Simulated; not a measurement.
## Geometry relaxation, with input and output: Yb3Si5

System: Yb3Si5 (P-62m, 8 atoms in the cell).
Method: DFT PBEsol, scalar-relativistic, plane waves, PAW, no spin polarisation.

The structure derives from a Materials Project entry.

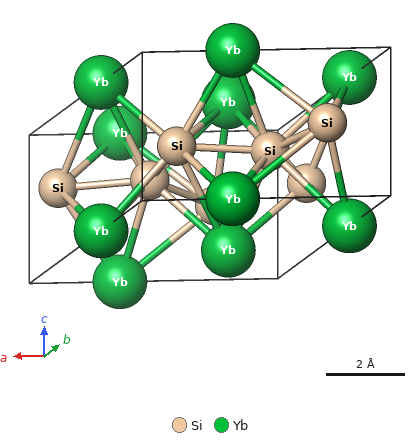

**Figure 1.** The input geometry (ball-and-stick view of the cell of the calculation, seen at an oblique angle). An atom can appear more than once, as a periodic image.

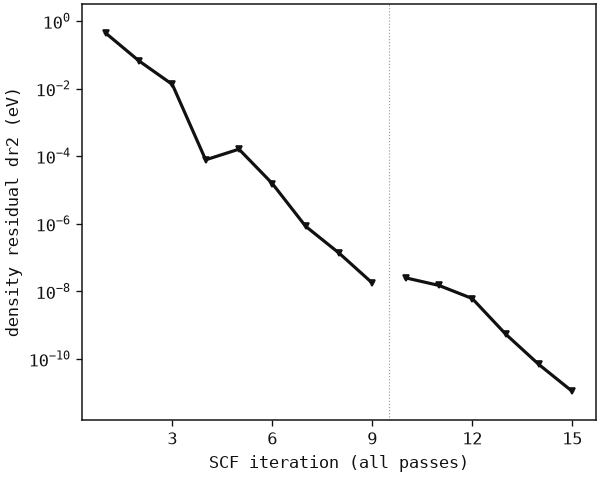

**Figure 2.** Convergence of the self-consistent field: density residual dr2 against the SCF iteration. The dotted lines part the SCF passes of the relaxation: geometry steps, rejected trials and re-solves on a re-selected basis. The passes take 9 and 6 iterations.

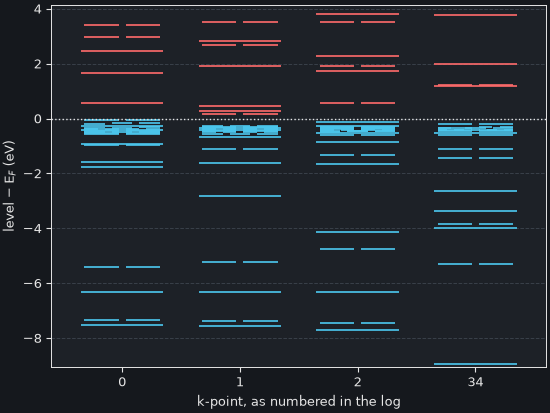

**Figure 3.** Kohn–Sham levels near the Fermi level (dotted) at the few k-points that the log prints; levels within 0.02 eV of each other stand side by side. The system is metallic on the full mesh.

These pictures come from the run below.

**The input**
```yaml
crystal:
  lattice:
    - [6.4185756413, 0.0, 0.0]
    - [-3.2092878206, 5.5586495615, 0.0]
    - [0.0, 0.0, 4.1280763459]
  atoms:
    - { symbol: Si, position: [0.6666666667, 0.3333333333, 0.5] }
    - { symbol: Si, position: [0.3333333333, 0.6666666667, 0.5] }
    - { symbol: Si, position: [0.0, 0.2544196118, 0.5] }
    - { symbol: Si, position: [0.2544196118, 0.0, 0.5] }
    - { symbol: Si, position: [0.7455803882, 0.7455803882, 0.5] }
    - { symbol: Yb, position: [0.0, 0.6355752807, 0.0] }
    - { symbol: Yb, position: [0.3644247193, 0.3644247193, 0.0] }
    - { symbol: Yb, position: [0.6355752807, 0.0, 0.0] }
basis:
  ecutwfc: 420
kpoints:
  mp_grid: { grid: [6, 6, 8] }
hamiltonian:
  xc: pbesol
scf:
  occupations: { method: gaussian, width: 0.05 }
output:
  forces: true
  stress: true
  eigenvalues: true
relax:
  adjacent_minimum: "off"
  f_tol: 0.005
  max_steps: 80
  cell: { stress_tol: 0.05 }
```

Launch command:
```bash
dft run input.yaml --threads 8 --pin off --max-ram 14336MiB --backend cpu --events-out ev --progress --plain --runs-dir out
```

**Log**
```
Engine: dft, x86_64-unknown-linux-gnu
Pseudopotentials: kind: paw
Pseudopotential: Si, paw, valence charge 4, recommended cutoff 420 eV (normal), Si.paw
Pseudopotential: Yb, paw, valence charge 24, recommended cutoff 420 eV (normal), Yb.paw
Functional definition: PBEsol
  exchange = pbesol_x
  correlation = pbesol_c
Crystal: 8 atoms, lattice volume = 147.284 Å³
Basis set: ecut = 420 eV, 2929 PW (Γ), exchange–correlation on 90×90×60 points (8 copies of the dense FFT grid, shifted against one another)
Bands: 56, of which v1, the nominal top of the filled ones, is band 46 counted from 1 (45 counted from 0)
Symmetry: 12 space group operations
Space group: P-62m (ITA 189), of the structure as read, at distance tolerance 5.3e-5 Å
k-points: 35 of 288 (time reversal used)
Non-local potential: Si, projectors of the file, l = 0: 2, l = 1: 2, l = 2: 2
Non-local potential: Yb, projectors of the file, l = 0: 3, l = 1: 2, l = 2: 2, l = 3: 3
PAW form: soft (Blöchl's): semilocal exchange-correlation on the pseudo side does not see the compensation charge
PAW frozen core: Si, regenerated for the run's functional, and the local potential with it (the file was generated under x = pbe(κ = 0.804, μ = 0.2195149727645171), c = pbe(β = 0.06672455060314922))
PAW frozen core: Yb, regenerated for the run's functional, and the local potential with it (the file was generated under x = pbe(κ = 0.804, μ = 0.2195149727645171), c = pbe(β = 0.06672455060314922))
PAW one-centre angular grid: Si, 110 points (default); XC on 64 Gauss nodes
PAW one-centre angular grid: Yb, 590 points (default); XC on 64 Gauss nodes
Initial density: superposition of atomic densities (neutral atoms: chi_scale 0, normalization atom), corrected by the library's trained network
Initial wavefunctions: pseudopotential atomic-orbital guess
Functional: x = pbesol(κ = 0.804, μ = 0.12345679012345678), c = pbesol(β = 0.046)
SCF iter   1: F=—  HF=-44142.059206 eV  |F-HF|=—  |Δ(HF+E_count)|=         —  Δρ=1.67e-2  dr2=4.41e-1  ethr=1.77e-3  ⟨swp⟩=7.7  Hψ=8941  notcnv=0  defer=23
preconditioner: auto → Kerker (q_TF=auto, 2.522 Å⁻¹)  [metal: Δε(μ)=0.006 eV  Ē_g=9.217 eV  σ=0.050 eV  W_gap=0.07  n_scr=44 (ndim 8)  ℏωp=28.4 eV  f_vac=0.000  D(μ)=6.64/eV (n_scr^D=56)]
SCF iter   2: F=—  HF=-44142.032071 eV  |F-HF|=—  |Δ(HF+E_count)|=   2.71e-2  Δρ=5.60e-3  dr2=6.62e-2  ethr=4.79e-4  ⟨swp⟩=2.1  Hψ=3834  notcnv=0  defer=89
SCF iter   3: F=—  HF=-44142.023501 eV  |F-HF|=—  |Δ(HF+E_count)|=   8.57e-3  Δρ=2.19e-3  dr2=1.33e-2  ethr=7.19e-5  ⟨swp⟩=1.4  Hψ=2019  notcnv=0  defer=118
SCF iter   4: F=—  HF=-44142.022586 eV  |F-HF|=—  |Δ(HF+E_count)|=   9.15e-4  Δρ=2.98e-4  dr2=7.79e-5  ethr=1.45e-5  ⟨swp⟩=2.0  Hψ=3042  notcnv=0  defer=118
SCF iter   5: F=—  HF=-44142.022644 eV  |F-HF|=—  |Δ(HF+E_count)|=   5.78e-5  Δρ=2.29e-4  dr2=1.61e-4  ethr=8.47e-8  ⟨swp⟩=3.1  Hψ=3790  notcnv=0  defer=118
SCF iter   6: F=—  HF=-44142.022609 eV  |F-HF|=—  |Δ(HF+E_count)|=   3.51e-5  Δρ=6.95e-5  dr2=1.55e-5  ethr=8.47e-8  ⟨swp⟩=2.1  Hψ=3098  notcnv=0  defer=118
SCF iter   7: F=—  HF=-44142.022575 eV  |F-HF|=—  |Δ(HF+E_count)|=   3.44e-5  Δρ=2.22e-5  dr2=8.41e-7  ethr=1.69e-8  ⟨swp⟩=2.0  Hψ=3332  notcnv=0  defer=118
SCF iter   8: F=—  HF=-44142.022575 eV  |F-HF|=—  |Δ(HF+E_count)|=   1.12e-7  Δρ=7.16e-6  dr2=1.36e-7  ethr=1.09e-10  ⟨swp⟩=13.6  Hψ=13354  notcnv=0
SCF iter   9: F=-44142.022575 eV  HF=-44142.022575 eV  |F-HF|=2.16e-8  |Δ(HF+E_count)|=   2.02e-8  Δρ=2.26e-6  dr2=1.76e-8  ethr=1.09e-10  ⟨swp⟩=5.0  Hψ=8480  notcnv=0
SCF 1 converged in 9 iterations: F = -44142.022575 eV  dr2 = 1.76e-8
  greatest PAW one-centre occupation: 0.997 electrons in one spin orbital (limit 2), on the Yb atom at site 6 (counted from 0), in its partial waves of l = 0
relax step   1: F+E_penalty+E_count = -44142.02257459 eV  Δ(F+E_penalty+E_count) = +0.000e0 eV  max|allowed force component| = 2.665e-4 eV/Å  Δτ_max = 0.0000 Å  P = +0.002 GPa  Ω = 147.284 Å³  (9 SCF iters, dr2 threshold 1.00e-7 eV, accepted)
Initial density: handed on by an earlier stage of this run
Initial wavefunctions: pseudopotential atomic-orbital guess (no wavefunctions were taken with the density)
iter 1 solved again at ethr=3.10e-6 eV; its pass at ethr=3.10e-3 eV (dr2=2.85e-3 eV) is discarded
SCF iter   1: F=—  HF=-44142.022610 eV  |F-HF|=—  |Δ(HF+E_count)|=         —  Δρ=3.46e-6  dr2=2.50e-8  ethr=3.10e-6  ⟨swp⟩=3.0  Hψ=14653  notcnv=0
eigensolver tolerance schedule: the retry pair's looser diagonalisation over-reported the residual by 114150.67 of it (diagonalisation noise at an unbounded share of the residual, at the tolerance the schedule requests for it); recorded, not acted on — ethr = c·dr2/N_el stays at c = 1.0e-1
preconditioner: auto → Kerker (q_TF=auto, 2.522 Å⁻¹)  [metal: Δε(μ)=0.027 eV  Ē_g=9.137 eV  σ=0.050 eV  W_gap=0.29  n_scr=44 (ndim 8)  ℏωp=28.4 eV  f_vac=0.000  D(μ)=7.02/eV (n_scr^D=56)]
SCF iter   2: F=—  HF=-44142.022575 eV  |F-HF|=—  |Δ(HF+E_count)|=   3.53e-5  Δρ=2.33e-6  dr2=1.49e-8  ethr=2.72e-11  ⟨swp⟩=5.1  Hψ=7155  notcnv=0
SCF iter   3: F=—  HF=-44142.022575 eV  |F-HF|=—  |Δ(HF+E_count)|=   2.32e-9  Δρ=1.37e-6  dr2=6.10e-9  ethr=1.62e-11  ⟨swp⟩=1.0  Hψ=1961  notcnv=0
SCF iter   4: F=—  HF=-44142.022575 eV  |F-HF|=—  |Δ(HF+E_count)|=  8.51e-10  Δρ=3.82e-7  dr2=5.44e-10  ethr=6.63e-12  ⟨swp⟩=2.5  Hψ=3080  notcnv=0
iter 5 did not close the SCF: its close was put off for the readings that it lacked (scf_convergence_deferred on its scf_iter line)
SCF iter   5: F=-44142.022575 eV  HF=-44142.022575 eV  |F-HF|=1.02e-10  |Δ(HF+E_count)|=  1.16e-10  Δρ=1.54e-7  dr2=6.80e-11  ethr=1.00e-12  ⟨swp⟩=2.5  Hψ=3280  notcnv=0
SCF iter   6: F=-44142.022575 eV  HF=-44142.022575 eV  |F-HF|=1.46e-11  |Δ(HF+E_count)|=    0.00e0  Δρ=7.92e-8  dr2=1.09e-11  ethr=1.00e-12  ⟨swp⟩=4.5  Hψ=9119  notcnv=0
SCF 2 converged in 6 iterations: F = -44142.022575 eV  dr2 = 1.09e-11
relax step   2: F+E_penalty+E_count = -44142.02257461 eV  Δ(F+E_penalty+E_count) = -1.692e-8 eV  max|allowed force component| = 2.303e-4 eV/Å  Δτ_max = 0.0000 Å  P = +0.002 GPa  Ω = 147.284 Å³  stress off target by 2.32e-3 GPa  SCF on the basis re-selected at this cell (its energy is not comparable with the rows above)  (6 SCF iters)
basis re-selected at this cell: Δ(F+E_penalty+E_count) = -1.692e-8 eV, ΔP = -0.000 GPa vs the last step (what re-selecting the basis moved, of the pressure what is left beyond the Pulay correction that the steps carried, after the strain that the cell walked since its last selection, with what the two solves' SCF thresholds leave and, on support functions, any second-order correction that the steps lacked; it is no measure of the basis error at this ecutwfc). This SCF's stress stands 2.32e-3 GPa from its target on what of the cell is left free (relax.cell.stress_tol is 5.00e-2 GPa) and its largest allowed force component is 2.30e-4 eV/Å (relax.f_tol is 5.00e-3 eV/Å): within both
SCF converged after 6 iterations
Free energy (F): -44142.022575 eV
Harris-Foulkes:  -44142.022575 eV  (|F-HF|=1.46e-11)
Internal energy: -44142.013799 eV  (E = F + TS)
E sigma→0 (E₀):  -44142.018187 eV
Entropy (-TS):   -0.008776 eV (-1.097 meV/atom)
Fermi energy:    12.571535 eV
--- Per-component energies (eV) ---
  E_band       = 294.032265
  E_kinetic    = 1303.955974
  E_local      = -19290.936075  (includes V_loc(G=0)·N_el)
  E_nonlocal   = 1737.736777
  E_hartree    = 8516.406603
  E_xc         = -778.796650
  E_vxc        = -867.669295  (∫ρ·V_xc dr)
  E_paw        = -24174.835630  (= ΣΔE_a)
  E_vpaw       = 378.132097  (= ΣTr[D̂ρ^β])
  E_aug_tail   = 0.000037  (compensation charges beyond the density's cutoff)
  E_ewald      = -11459.090222
  E_core_change = 3.545385  (= ΣΔE_core)
  E_smearing   = -0.008776  (= −TS)
  E_closure    = -0.000000  (closes the sum)
  Σ components = -44142.022575   (vs F -44142.022575, Δ=0.00e0)
--- Forces (eV/Å), atoms counted from 1 ---
  atom   1  Si    -0.00000000     0.00000000     0.00000000
  atom   2  Si    -0.00000000     0.00000000     0.00000000
  atom   3  Si    -0.00010045     0.00017399     0.00000000
  atom   4  Si     0.00020091    -0.00000000     0.00000000
  atom   5  Si    -0.00010045    -0.00017399     0.00000000
  atom   6  Yb     0.00011514    -0.00019943     0.00000000
  atom   7  Yb     0.00011514     0.00019943     0.00000000
  atom   8  Yb    -0.00023028     0.00000000     0.00000000
  max |Σ_I F_I| component: 1.53e-16 eV/Å
--- Stress (GPa, compression-positive) ---
        0.002048      -0.000000      -0.000000
       -0.000000       0.002048       0.000000
       -0.000000       0.000000       0.002317
  P = ⅓ Tr σ = 0.0021 GPa (0.021 kbar)
--- Band table (eV; the first three rows and the last of 35) ---
  k-point 0: bands = ["-38.5031", "-38.4860", "-38.4860", "-10.9666", "-10.8996", "-10.8646", "-10.8646", "-10.8309", "-10.8309", "-10.7619", "-10.6175", "-10.6175", "1.1339", "5.0602", "5.2231", "5.2231", "6.2511", "7.1764", "7.1764", "10.7942", "10.9878", "11.5951", "11.5951", "11.6403", "11.9942", "12.0075", "12.0420", "12.0420", "12.0743", "12.0822", "12.0822", "12.1085", "12.1085", "12.1554", "12.1905", "12.1905", "12.1994", "12.1994", "12.2359", "12.2359", "12.2467", "12.2991", "12.3889", "12.3954", "12.3954", "12.5160", "12.5160", "13.1462", "14.2216", "15.0199", "15.5534", "15.5534", "15.9954", "15.9954", "17.1009", "17.1564"]
  k-point 1: bands = ["-38.5028", "-38.4858", "-38.4858", "-10.9632", "-10.9188", "-10.8620", "-10.8620", "-10.8442", "-10.8442", "-10.7599", "-10.6163", "-10.6163", "1.2761", "4.9983", "5.1969", "5.1969", "6.2515", "7.3479", "7.3479", "9.7520", "10.9613", "11.4683", "11.4683", "11.8933", "11.9981", "12.0150", "12.0150", "12.0750", "12.0779", "12.0797", "12.0797", "12.1061", "12.1061", "12.1599", "12.1828", "12.1828", "12.2020", "12.2020", "12.2163", "12.2525", "12.2525", "12.3042", "12.3095", "12.3095", "12.7209", "12.7209", "12.8361", "13.0343", "14.4835", "15.2404", "15.2404", "15.3943", "16.0915", "16.0915", "17.0024", "17.0024"]
  k-point 2: bands = ["-38.5023", "-38.4854", "-38.4854", "-10.9645", "-10.9552", "-10.8763", "-10.8763", "-10.8556", "-10.8556", "-10.7550", "-10.6135", "-10.6135", "1.6562", "4.8533", "5.1328", "5.1328", "6.2513", "7.8054", "7.8054", "8.4188", "10.9186", "11.2248", "11.2248", "11.7210", "11.9706", "11.9706", "12.0547", "12.0871", "12.1027", "12.1027", "12.1073", "12.1173", "12.1173", "12.1695", "12.1713", "12.1713", "12.1716", "12.1938", "12.1938", "12.2272", "12.2272", "12.2720", "12.2720", "12.3080", "12.4595", "13.1266", "13.1266", "14.3070", "14.4845", "14.4845", "14.8474", "16.0816", "16.0816", "16.3685", "17.0181", "17.0181"]
  k-point 34: bands = ["-38.4925", "-38.4925", "-38.4858", "-10.9672", "-10.9672", "-10.9358", "-10.8973", "-10.8973", "-10.8068", "-10.6771", "-10.6646", "-10.6646", "3.1904", "3.1904", "3.6331", "7.2765", "7.2765", "8.5888", "8.7326", "8.7326", "9.2056", "9.9219", "11.1392", "11.1392", "11.4659", "11.4659", "11.9679", "11.9679", "12.0495", "12.1157", "12.1157", "12.1453", "12.1473", "12.1607", "12.1607", "12.1626", "12.1687", "12.1687", "12.2108", "12.2149", "12.2203", "12.2362", "12.2362", "12.2472", "12.2472", "12.3618", "12.3618", "13.7395", "13.7882", "13.7882", "14.5480", "16.3520", "16.9035", "16.9035", "17.2289", "17.7220"]
--- Relaxed structure (1 steps of the walk, 1 accepted, 1 SCFs on fresh bases) ---
  F+E_penalty+E_count = -44142.02257461 eV   max|allowed force component| = 2.303e-4 eV/Å   (the final SCF, on the basis selected at the relaxed cell)
  cell:  # Å, volume = 147.2840 Å³
    - [6.41857564131282, -2.886737877587712e-11, 0.0]
    - [-3.20928782063141, 5.558649561503332, 0.0]
    - [0.0, 0.0, 4.1280763459]
  atoms:
    - { symbol: Si, position: [0.6666666666666667, 0.33333333333333337, 0.5] }
    - { symbol: Si, position: [0.3333333333333333, 0.6666666666666669, 0.5] }
    - { symbol: Si, position: [2.7755575615628914e-17, 0.25441961180000006, 0.5] }
    - { symbol: Si, position: [0.2544196118, 4.0389678347315804e-28, 0.5] }
    - { symbol: Si, position: [0.7455803882000002, 0.7455803882000002, 0.5] }
    - { symbol: Yb, position: [0.0, 0.6355752807000001, 0.0] }
    - { symbol: Yb, position: [0.3644247193, 0.36442471930000003, 0.0] }
    - { symbol: Yb, position: [0.6355752807, 0.0, 0.0] }
```

**Trajectory as extended XYZ (Å, eV, eV/Å), 2 frames, from step=1 to step=2**
```
8
Lattice="6.4186 0.0000 0.0000 -3.2093 5.5587 0.0000 0.0000 0.0000 4.1281" Properties=species:S:1:pos:R:3:forces:R:3 step=1 energy=-44142.02258 pressure_GPa=0.00
Si    3.2093    1.8529    2.0640    0.0000   0.0000   0.0000
Si    0.0000    3.7058    2.0640    0.0000   0.0000   0.0000
Si   -0.8165    1.4142    2.0640   -0.0001   0.0002   0.0000
Si    1.6330    0.0000    2.0640    0.0002   0.0000   0.0000
Si    2.3928    4.1444    2.0640   -0.0001  -0.0002   0.0000
Yb   -2.0397    3.5329    0.0000    0.0001  -0.0002   0.0000
Yb    1.1695    2.0257    0.0000    0.0001   0.0002   0.0000
Yb    4.0795    0.0000    0.0000   -0.0003   0.0000   0.0000
8
Lattice="6.4186 0.0000 0.0000 -3.2093 5.5587 0.0000 0.0000 0.0000 4.1281" Properties=species:S:1:pos:R:3:forces:R:3 step=2 energy=-44142.02258 pressure_GPa=0.00
Si    3.2093    1.8529    2.0640    0.0000   0.0000   0.0000
Si    0.0000    3.7058    2.0640    0.0000   0.0000   0.0000
Si   -0.8165    1.4142    2.0640   -0.0001   0.0002   0.0000
Si    1.6330    0.0000    2.0640    0.0002   0.0000   0.0000
Si    2.3928    4.1444    2.0640   -0.0001  -0.0002   0.0000
Yb   -2.0397    3.5329    0.0000    0.0001  -0.0002   0.0000
Yb    1.1695    2.0257    0.0000    0.0001   0.0002   0.0000
Yb    4.0795    0.0000    0.0000   -0.0002   0.0000   0.0000
```

**Summary**

- outcome: converged
- space group (tolerance 0.01 Å): P-62m (189)
- electrons treated: 92
- free energy: −44142.0226 eV
- Fermi energy: 12.572 eV
- gap on the k-point mesh: none (metallic)
- pressure: 0.00 GPa
- final volume: 147.28 Å³
- largest force (length of the vector) at the end: under 0.001 eV/Å
- final cell: a = 6.419 Å, b = 6.419 Å, c = 4.128 Å, α = 90.00°, β = 90.00°, γ = 120.00°
- hardware: 8 threads of Intel Xeon @ 2.50GHz (Skylake/Cascade Lake), 32 GiB of memory available, shared host
- wall time: 9 s (CPU time 65 s)
- peak memory: 0.86 GiB
